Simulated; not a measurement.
# Neighbours in ScAg, shell by shell

ScAg, cubic, space group Pm3̄m (No. 221), a = 3.338 Å. The picture shows the structure after relaxing cell and atoms with LDA.

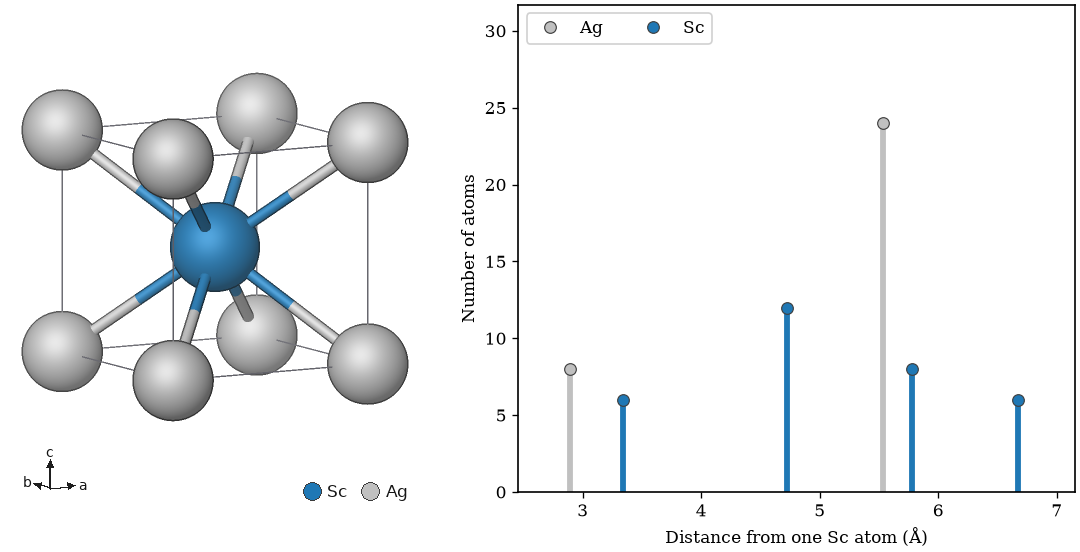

Counting outward from one Sc, the atoms come in shells: 8 Ag at 2.89 Å, 6 Sc at 3.34 Å, 12 Sc at 4.72 Å and 24 Ag at 5.54 Å. A pair distribution function has its peaks at these distances, each broadened by the atoms' motion. The nearest other Sc atoms lie 3.34 Å away, 1.15 times as far as the first shell.

```
distance (Å)  element  atoms
       2.891       Ag      8
       3.338       Sc      6
       4.721       Sc     12
       5.535       Ag     24
       5.782       Sc      8
       6.676       Sc      6
```

Whether ScAg takes this structure at room conditions isn't tested here.

Measured cost: 11 s on 1 thread of Arm Neoverse V1, shared host (cell relaxation, LDA, ScAg, 2 atoms, k-mesh 11×11×11, cutoff 420 eV).
